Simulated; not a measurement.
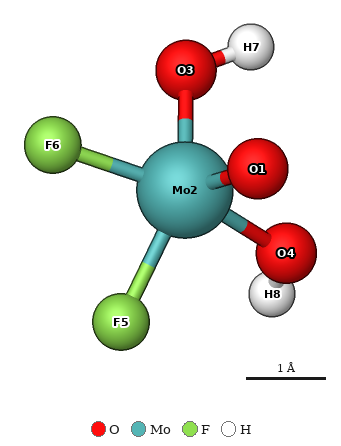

**Figure 1.** The starting structure (ball-and-stick view, seen at a tilt; atoms are numbered from 1 in the order of the input). Sticks mark near contacts.

MoH2O3F2: molecular dynamics (part 1 of 2)

- system: MoH2O3F2, SMILES [O]=[Mo]([OH])([OH])([F])[F]
- method: RKS revPBE/def2-SVP

The geometry comes from this level: PBE0-D4/def2-TZVP. Figures and captions count atoms from 1; the log counts them from 0 in places.

**Input file**
```yaml
crystal:
  periodic: [false, false, false]
  atoms:
    - {symbol: O, position_ang: [-1.425687, -0.464781, 1.225327]}
    - {symbol: Mo, position_ang: [-0.363587, 0.268395, 0.198350]}
    - {symbol: O, position_ang: [1.380572, 0.060497, 0.847701]}
    - {symbol: O, position_ang: [-0.095763, -1.144206, -0.998143]}
    - {symbol: F, position_ang: [-1.219451, 1.117535, -1.223633]}
    - {symbol: F, position_ang: [-0.228568, 1.988265, 0.850896]}
    - {symbol: H, position_ang: [1.762344, -0.819521, 0.922051]}
    - {symbol: H, position_ang: [0.282442, -1.063185, -1.878452]}
basis:
  gaussian: {orbitals: def2-SVP}
hamiltonian: {xc: {name: revPBE}}
md: {timestep: 0.5 fs, n_steps: 30, ensemble: nve, temperature: 300, initial_velocities: maxwell_boltzmann, seed: 539}
```

Hardware: 4 threads of Intel Xeon @ 2.50GHz, 63 GiB of memory available, shared host.

Run as:
```bash
dft run in.yaml --threads 4 --pin off --events-out ev --progress --plain --max-ram 10444MiB
```

**The program's output**
```
Functional definition: revPBE
  name "revPBE"
  cite "Zhang & Yang, Phys. Rev. Lett. 80, 890 (1998) doi:10.1103/PhysRevLett.80.890"
  cite "Perdew, Burke & Ernzerhof, Phys. Rev. Lett. 77, 3865 (1996) doi:10.1103/PhysRevLett.77.3865"
  parameter kappa = 1.245
  parameter beta = 0.06672455060314922
  exchange = pbe_x(kappa = kappa, mu = beta*pi^2/3)
  correlation = pbe_c(beta = beta)
1144 factors; their error is unknown
mean field evaluation 1: about -13436.6946 eV, gradient 1.1e2 eV
mean field evaluation 2: about -13142.1946 eV, gradient 3.4e2 eV
mean field evaluation 4: about -13453.7726 eV, gradient 4.6e1 eV
mean field evaluation 8: about -13457.6782 eV, gradient 2.7e0 eV
mean field evaluation 16: about -13457.6479 eV, gradient 1.6e-2 eV
mean field -13457.64788359 eV, -494.5594378007 hartree, gradient 1.5e-5 eV, S^2 0.000000; 0 other end points of the search recorded, 0 dependent functions left out
the calculation of the forces begins
reference -13457.64797499 eV, -494.5594411593 hartree; 29, 29 occupied and 82, 82 virtual orbitals, 1144 factors
md step     0: t =     0.00 fs  T =   300.0 K  F+E_penalty+E_count = -13457.64788359 eV  E_kin = 0.232668 eV  conserved = -13457.41521560 eV  (34 SCF iters)
these checks for a lower state are left out or cut short: starts, cluster_reference, orbital_swaps, neighbouring_geometries, increment
1144 factors; their error is unknown
mean field -13457.65575563 eV, -494.5597270927 hartree, gradient 9.3e-6 eV, S^2 0.000000; 0 other end points of the search recorded, 0 dependent functions left out
the calculation of the forces begins
reference -13457.65584705 eV, -494.5597304522 hartree; 29, 29 occupied and 82, 82 virtual orbitals, 1144 factors
md step     1: t =     0.50 fs  T =   310.1 K  F+E_penalty+E_count = -13457.65575563 eV  E_kin = 0.240509 eV  conserved = -13457.41524659 eV  (36 SCF iters)
[... from here on the SCF iterations and repeated set-up lines of each step are left out, up to the last step ...]
md step     2: t =     1.00 fs  T =   316.5 K  F+E_penalty+E_count = -13457.66069600 eV  E_kin = 0.245453 eV  conserved = -13457.41524255 eV  (36 SCF iters)
md step     3: t =     1.50 fs  T =   319.0 K  F+E_penalty+E_count = -13457.66266287 eV  E_kin = 0.247433 eV  conserved = -13457.41522971 eV  (35 SCF iters)
md step     4: t =     2.00 fs  T =   317.9 K  F+E_penalty+E_count = -13457.66180601 eV  E_kin = 0.246587 eV  conserved = -13457.41521864 eV  (36 SCF iters)
md step     5: t =     2.50 fs  T =   313.5 K  F+E_penalty+E_count = -13457.65830550 eV  E_kin = 0.243106 eV  conserved = -13457.41519913 eV  (35 SCF iters)
md step     6: t =     3.00 fs  T =   306.0 K  F+E_penalty+E_count = -13457.65249087 eV  E_kin = 0.237330 eV  conserved = -13457.41516127 eV  (36 SCF iters)
md step     7: t =     3.50 fs  T =   296.4 K  F+E_penalty+E_count = -13457.64495915 eV  E_kin = 0.229845 eV  conserved = -13457.41511371 eV  (35 SCF iters)
md step     8: t =     4.00 fs  T =   285.4 K  F+E_penalty+E_count = -13457.63643849 eV  E_kin = 0.221359 eV  conserved = -13457.41507927 eV  (36 SCF iters)
md step     9: t =     4.50 fs  T =   273.8 K  F+E_penalty+E_count = -13457.62745125 eV  E_kin = 0.212375 eV  conserved = -13457.41507595 eV  (36 SCF iters)
md step    10: t =     5.00 fs  T =   261.7 K  F+E_penalty+E_count = -13457.61805247 eV  E_kin = 0.202952 eV  conserved = -13457.41510023 eV  (35 SCF iters)
md step    11: t =     5.50 fs  T =   248.6 K  F+E_penalty+E_count = -13457.60789365 eV  E_kin = 0.192769 eV  conserved = -13457.41512472 eV  (36 SCF iters)
md step    12: t =     6.00 fs  T =   234.1 K  F+E_penalty+E_count = -13457.59664032 eV  E_kin = 0.181526 eV  conserved = -13457.41511438 eV  (36 SCF iters)
md step    13: t =     6.50 fs  T =   218.5 K  F+E_penalty+E_count = -13457.58448743 eV  E_kin = 0.169433 eV  conserved = -13457.41505434 eV  (36 SCF iters)
md step    14: t =     7.00 fs  T =   202.9 K  F+E_penalty+E_count = -13457.57235676 eV  E_kin = 0.157386 eV  conserved = -13457.41497029 eV  (36 SCF iters)
md step    15: t =     7.50 fs  T =   189.0 K  F+E_penalty+E_count = -13457.56150900 eV  E_kin = 0.146597 eV  conserved = -13457.41491218 eV  (36 SCF iters)
md step    16: t =     8.00 fs  T =   177.8 K  F+E_penalty+E_count = -13457.55280128 eV  E_kin = 0.137888 eV  conserved = -13457.41491318 eV  (36 SCF iters)
md step    17: t =     8.50 fs  T =   169.2 K  F+E_penalty+E_count = -13457.54621396 eV  E_kin = 0.131258 eV  conserved = -13457.41495574 eV  (37 SCF iters)
md step    18: t =     9.00 fs  T =   162.6 K  F+E_penalty+E_count = -13457.54110172 eV  E_kin = 0.126111 eV  conserved = -13457.41499097 eV  (36 SCF iters)
md step    19: t =     9.50 fs  T =   157.2 K  F+E_penalty+E_count = -13457.53689924 eV  E_kin = 0.121911 eV  conserved = -13457.41498817 eV  (36 SCF iters)
md step    20: t =    10.00 fs  T =   153.0 K  F+E_penalty+E_count = -13457.53358149 eV  E_kin = 0.118623 eV  conserved = -13457.41495897 eV  (36 SCF iters)
md step    21: t =    10.50 fs  T =   150.3 K  F+E_penalty+E_count = -13457.53153208 eV  E_kin = 0.116600 eV  conserved = -13457.41493240 eV  (36 SCF iters)
md step    22: t =    11.00 fs  T =   149.9 K  F+E_penalty+E_count = -13457.53114160 eV  E_kin = 0.116220 eV  conserved = -13457.41492112 eV  (37 SCF iters)
md step    23: t =    11.50 fs  T =   151.8 K  F+E_penalty+E_count = -13457.53261497 eV  E_kin = 0.117700 eV  conserved = -13457.41491540 eV  (37 SCF iters)
md step    24: t =    12.00 fs  T =   156.2 K  F+E_penalty+E_count = -13457.53607911 eV  E_kin = 0.121174 eV  conserved = -13457.41490501 eV  (37 SCF iters)
md step    25: t =    12.50 fs  T =   163.5 K  F+E_penalty+E_count = -13457.54170756 eV  E_kin = 0.126811 eV  conserved = -13457.41489608 eV  (37 SCF iters)
md step    26: t =    13.00 fs  T =   173.7 K  F+E_penalty+E_count = -13457.54962506 eV  E_kin = 0.134718 eV  conserved = -13457.41490703 eV  (37 SCF iters)
md step    27: t =    13.50 fs  T =   186.6 K  F+E_penalty+E_count = -13457.55964537 eV  E_kin = 0.144695 eV  conserved = -13457.41495051 eV  (37 SCF iters)
md step    28: t =    14.00 fs  T =   201.2 K  F+E_penalty+E_count = -13457.57109852 eV  E_kin = 0.156081 eV  conserved = -13457.41501790 eV  (37 SCF iters)
md step    29: t =    14.50 fs  T =   216.5 K  F+E_penalty+E_count = -13457.58297067 eV  E_kin = 0.167890 eV  conserved = -13457.41508031 eV  (36 SCF iters)
these checks for a lower state are left out or cut short: starts, cluster_reference, orbital_swaps, neighbouring_geometries, increment
1144 factors; their error is unknown
mean field evaluation 256: about -13457.5943 eV, gradient 1.1e-3 eV
mean field -13457.59434976 eV, -494.5574704686 hartree, gradient 1.2e-5 eV, S^2 0.000000; 0 other end points of the search recorded, 0 dependent functions left out
the calculation of the forces begins
reference -13457.59444208 eV, -494.5574738613 hartree; 29, 29 occupied and 82, 82 virtual orbitals, 1144 factors
1144 factors; their error is unknown
mean field -13457.59434976 eV, -494.5574704686 hartree, gradient 1.5e-5 eV, S^2 0.000000; 1 other end points of the search recorded, 0 dependent functions left out
the calculation of the forces begins
reference -13457.59444208 eV, -494.5574738613 hartree; 29, 29 occupied and 82, 82 virtual orbitals, 1144 factors
md step    30: t =    15.00 fs  T =   231.1 K  F+E_penalty+E_count = -13457.59434976 eV  E_kin = 0.179246 eV  conserved = -13457.41510362 eV  (36 SCF iters)
```

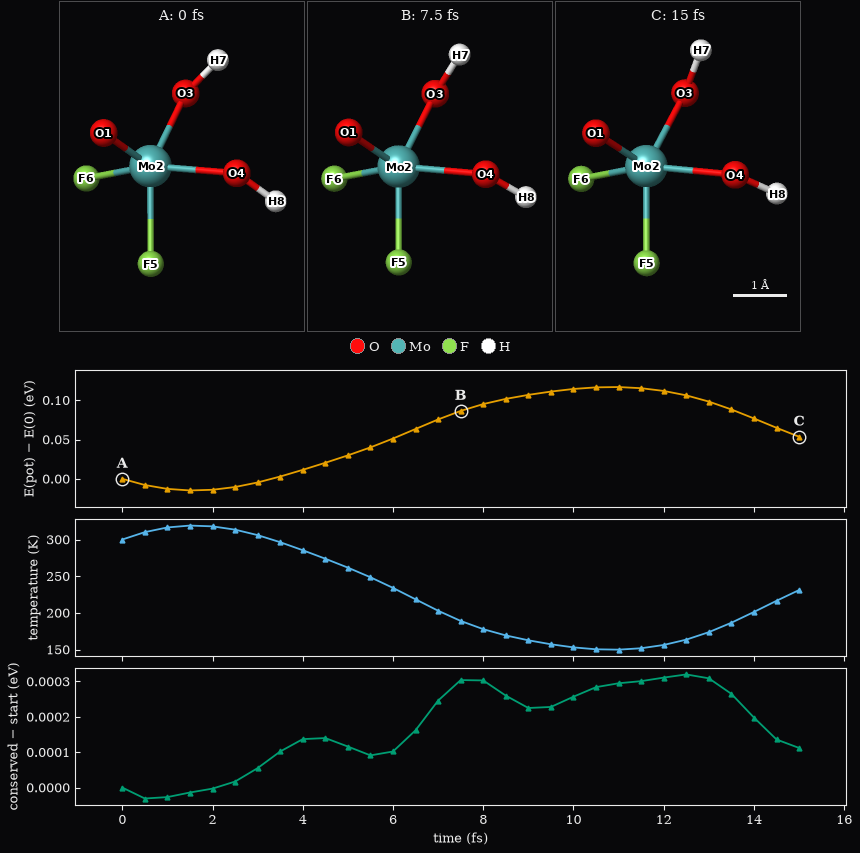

**Figure 2.** Frames of the molecular dynamics (ball-and-stick, seen at a tilt) above the curves, on which the letters mark them. The trajectory kept here has 31 frames over 15 fs. The temperature starts at 300 K, ranges from 150 to 319 K and averages 174 K over the second half. The potential energy ends 0.054 eV above its first value. The conserved quantity stays within 0.00035 eV. After an unweighted best fit of the last frame on the first, the root-mean-square displacement is 0.11 Å.

```
Total energy: -13457.59444208 eV, -494.5574738613 hartree
Atom 0 at    -1.508627    -0.473744     1.265296 Å, force     1.896026     1.003348    -1.630157 eV/Å
Atom 1 at    -0.360243     0.273768     0.199070 Å, force    -1.147648    -2.001741     1.670102 eV/Å
Atom 2 at     1.443338     0.049286     0.811515 Å, force    -0.215615    -0.735968     0.438876 eV/Å
Atom 3 at    -0.085367    -1.161590    -1.051267 Å, force    -0.269570     0.118632     0.761478 eV/Å
Atom 4 at    -1.225953     1.100214    -1.212540 Å, force    -0.382671     0.558174    -0.613801 eV/Å
Atom 5 at    -0.236059     2.012484     0.858902 Å, force     0.090243     0.188968     0.088385 eV/Å
Atom 6 at     1.651542    -0.837898     1.224135 Å, force    -0.146935     0.817700    -0.419547 eV/Å
Atom 7 at     0.493857    -1.090095    -1.825875 Å, force     0.176170     0.050886    -0.295337 eV/Å
Dipole moment:     0.548582    -0.442328    -0.218630 e Å
```

**Trajectory as extended XYZ (Å, eV, eV/Å), 31 frames, from step=0 to step=30**
```
8
Properties=species:S:1:pos:R:3:forces:R:3 step=0 time_fs=0.0 energy=-13457.64788 temperature=300.0
O    -1.4257   -0.4648    1.2253   -1.1937  -0.8612   1.1702
Mo   -0.3636    0.2684    0.1983    0.6173   0.5654  -0.6143
O     1.3806    0.0605    0.8477    0.5291   0.5056   0.2265
O    -0.0958   -1.1442   -0.9981   -0.1883  -0.8008   0.0850
F    -1.2195    1.1175   -1.2236   -0.4296   0.3720  -0.6508
F    -0.2286    1.9883    0.8509    0.0420   0.8479   0.3696
H     1.7623   -0.8195    0.9221    0.3112  -0.6671   0.1050
H     0.2824   -1.0632   -1.8785    0.3120   0.0382  -0.6913
8
Properties=species:S:1:pos:R:3:forces:R:3 step=1 time_fs=0.5 energy=-13457.65576 temperature=310.1
O    -1.4302   -0.4660    1.2282   -0.9478  -0.6975   0.9346
Mo   -0.3631    0.2691    0.1978    0.4050   0.2983  -0.3333
O     1.3816    0.0601    0.8460    0.4426   0.6950   0.2024
O    -0.0958   -1.1437   -0.9988   -0.0375  -0.7710  -0.2498
F    -1.2185    1.1157   -1.2213   -0.4661   0.4228  -0.7178
F    -0.2290    1.9873    0.8505    0.0527   0.8922   0.3817
H     1.7569   -0.8176    0.9323    0.3880  -0.8494   0.1266
H     0.2929   -1.0630   -1.8825    0.1631   0.0095  -0.3444
8
Properties=species:S:1:pos:R:3:forces:R:3 step=2 time_fs=1.0 energy=-13457.66070 temperature=316.5
O    -1.4349   -0.4674    1.2313   -0.7004  -0.5333   0.6982
Mo   -0.3627    0.2699    0.1973    0.1935   0.0297  -0.0534
O     1.3827    0.0598    0.8442    0.4098   0.7648   0.1869
O    -0.0959   -1.1433   -0.9996    0.1293  -0.7380  -0.6052
F    -1.2176    1.1138   -1.2191   -0.5016   0.4730  -0.7834
F    -0.2295    1.9864    0.8501    0.0633   0.9338   0.3927
H     1.7525   -0.8177    0.9429    0.4090  -0.9100   0.1390
H     0.3037   -1.0628   -1.8874   -0.0029  -0.0199   0.0252
8
Properties=species:S:1:pos:R:3:forces:R:3 step=3 time_fs=1.5 energy=-13457.66266 temperature=319.0
O    -1.4397   -0.4689    1.2344   -0.4542  -0.3705   0.4637
Mo   -0.3622    0.2706    0.1968   -0.0144  -0.2379   0.2223
O     1.3838    0.0596    0.8426    0.4333   0.7028   0.1865
O    -0.0960   -1.1430   -1.0004    0.2902  -0.7049  -0.9321
F    -1.2167    1.1121   -1.2170   -0.5359   0.5218  -0.8470
F    -0.2299    1.9857    0.8497    0.0736   0.9721   0.4025
H     1.7490   -0.8200    0.9538    0.3715  -0.8369   0.1357
H     0.3145   -1.0627   -1.8923   -0.1641  -0.0464   0.3685
8
Properties=species:S:1:pos:R:3:forces:R:3 step=4 time_fs=2.0 energy=-13457.66181 temperature=317.9
O    -1.4446   -0.4704    1.2377   -0.2120  -0.2109   0.2335
Mo   -0.3618    0.2714    0.1963   -0.2162  -0.5019   0.4909
O     1.3851    0.0595    0.8409    0.5045   0.5225   0.2045
O    -0.0960   -1.1428   -1.0014    0.4279  -0.6735  -1.1945
F    -1.2160    1.1104   -1.2150   -0.5685   0.5689  -0.9079
F    -0.2303    1.9851    0.8494    0.0836   1.0064   0.4110
H     1.7464   -0.8243    0.9650    0.2838  -0.6438   0.1130
H     0.3249   -1.0627   -1.8962   -0.3029  -0.0676   0.6496
8
Properties=species:S:1:pos:R:3:forces:R:3 step=5 time_fs=2.5 energy=-13457.65831 temperature=313.5
O    -1.4495   -0.4719    1.2409    0.0241  -0.0560   0.0097
Mo   -0.3613    0.2721    0.1958   -0.4098  -0.7596   0.7501
O     1.3863    0.0595    0.8393    0.6061   0.2583   0.2400
O    -0.0959   -1.1427   -1.0025    0.5301  -0.6444  -1.3699
F    -1.2153    1.1088   -1.2131   -0.5992   0.6136  -0.9656
F    -0.2308    1.9846    0.8492    0.0930   1.0362   0.4179
H     1.7445   -0.8301    0.9765    0.1627  -0.3658   0.0717
H     0.3346   -1.0628   -1.8987   -0.4070  -0.0823   0.8460
8
Properties=species:S:1:pos:R:3:forces:R:3 step=6 time_fs=3.0 energy=-13457.65249 temperature=306.0
O    -1.4544   -0.4734    1.2442    0.2524   0.0932  -0.2061
Mo   -0.3609    0.2728    0.1953   -0.5932  -1.0087   0.9980
O     1.3877    0.0595    0.8377    0.7174  -0.0452   0.2883
O    -0.0958   -1.1427   -1.0039    0.5888  -0.6178  -1.4463
F    -1.2146    1.1072   -1.2113   -0.6277   0.6555  -1.0194
F    -0.2312    1.9842    0.8490    0.1018   1.0607   0.4232
H     1.7429   -0.8368    0.9882    0.0285  -0.0479   0.0162
H     0.3434   -1.0631   -1.8990   -0.4680  -0.0899   0.9462
8
Properties=species:S:1:pos:R:3:forces:R:3 step=7 time_fs=3.5 energy=-13457.64496 temperature=296.4
O    -1.4593   -0.4750    1.2474    0.4714   0.2356  -0.4126
Mo   -0.3604    0.2735    0.1948   -0.7650  -1.2467   1.2328
O     1.3892    0.0595    0.8362    0.8192  -0.3441   0.3424
O    -0.0956   -1.1428   -1.0054    0.5994  -0.5937  -1.4195
F    -1.2141    1.1057   -1.2097   -0.6537   0.6942  -1.0687
F    -0.2316    1.9840    0.8489    0.1099   1.0796   0.4266
H     1.7415   -0.8437    0.9999   -0.0999   0.2654  -0.0468
H     0.3510   -1.0637   -1.8972   -0.4812  -0.0903   0.9458
8
Properties=species:S:1:pos:R:3:forces:R:3 step=8 time_fs=4.0 energy=-13457.63644 temperature=285.4
O    -1.4641   -0.4765    1.2506    0.6800   0.3705  -0.6086
Mo   -0.3600    0.2741    0.1944   -0.9240  -1.4714   1.4530
O     1.3908    0.0595    0.8347    0.8965  -0.6029   0.3946
O    -0.0953   -1.1430   -1.0072    0.5594  -0.5720  -1.2905
F    -1.2136    1.1044   -1.2081   -0.6769   0.7292  -1.1130
F    -0.2319    1.9839    0.8488    0.1172   1.0924   0.4280
H     1.7398   -0.8499    1.0115   -0.2081   0.5381  -0.1096
H     0.3574   -1.0644   -1.8930   -0.4441  -0.0838   0.8460
8
Properties=species:S:1:pos:R:3:forces:R:3 step=9 time_fs=4.5 energy=-13457.62745 temperature=273.8
O    -1.4688   -0.4779    1.2537    0.8774   0.4974  -0.7933
Mo   -0.3596    0.2747    0.1940   -1.0693  -1.6810   1.6574
O     1.3926    0.0594    0.8332    0.9397  -0.7968   0.4377
O    -0.0949   -1.1433   -1.0092    0.4691  -0.5526  -1.0655
F    -1.2132    1.1031   -1.2068   -0.6970   0.7603  -1.1517
F    -0.2323    1.9839    0.8488    0.1235   1.0988   0.4274
H     1.7376   -0.8548    1.0228   -0.2867   0.7448  -0.1651
H     0.3628   -1.0654   -1.8868   -0.3567  -0.0707   0.6530
```

The run behind this (8 atoms in its input) took 40 s on 4 threads of Intel Xeon Platinum 8259CL. The machine was shared, so the time is rough. The program was a development build.
